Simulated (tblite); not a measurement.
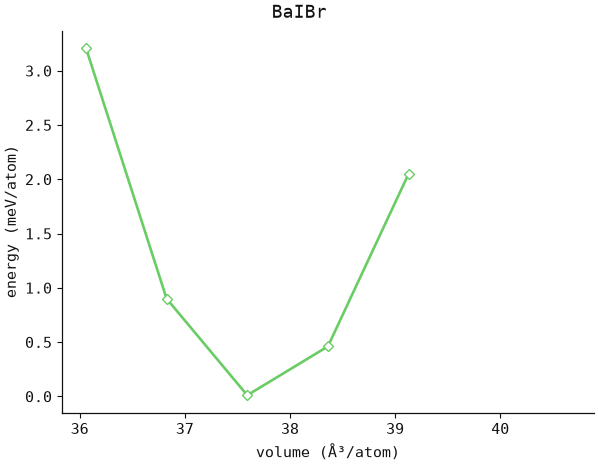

The picture above shows the energy against volume for BaIBr, space group Pnma (No. 62).

The given structure:
```yaml
crystal:
  lattice:
    - [8.81446, 0.00000, 0.00000]
    - [0.00000, 5.12429, 0.00000]
    - [0.00000, 0.00000, 10.19168]
  atoms:
    - { symbol: Ba, position: [0.22882, 0.25000, 0.12486] }
    - { symbol: Ba, position: [0.77118, 0.75000, 0.87514] }
    - { symbol: Ba, position: [0.27118, 0.75000, 0.62486] }
    - { symbol: Ba, position: [0.72882, 0.25000, 0.37514] }
    - { symbol: I, position: [0.97161, 0.25000, 0.66822] }
    - { symbol: I, position: [0.02839, 0.75000, 0.33178] }
    - { symbol: I, position: [0.52839, 0.75000, 0.16822] }
    - { symbol: I, position: [0.47161, 0.25000, 0.83178] }
    - { symbol: Br, position: [0.35647, 0.25000, 0.43331] }
    - { symbol: Br, position: [0.64353, 0.75000, 0.56669] }
    - { symbol: Br, position: [0.14353, 0.75000, 0.93331] }
    - { symbol: Br, position: [0.85647, 0.25000, 0.06669] }
```

Calculation (tblite 0.8.0): tight-binding or semiempirical theory, no spin polarisation; energies at scaled volumes of the given cell, shape and fractions fixed, counted from the fit's minimum, third-order Birch-Murnaghan fit. Level: GFN2-xTB.

k mesh 1×1×1; occupations Fermi–Dirac; smearing width 0.05 eV; potentials the method's own minimal valence basis; program settings supercell 2,3,1.

The points at volume 39.90 Å³/atom and 40.66 Å³/atom are left out of the plot. What values does the calculation give there?

```csv
volume (Å³/atom),energy (meV/atom)
39.90,4.77
40.66,8.47
```

Limits of the calculation: gamma point supercell; periodic multipoles; shape and atomic fractions are frozen while scaling, which makes layered, chain and framework solids too stiff.

Cost: 8 timed runs behind this took 11 to 80 s of wall time each (median 11 s), on one thread of Arm Neoverse V1. The hosts were shared, so the times are rough.
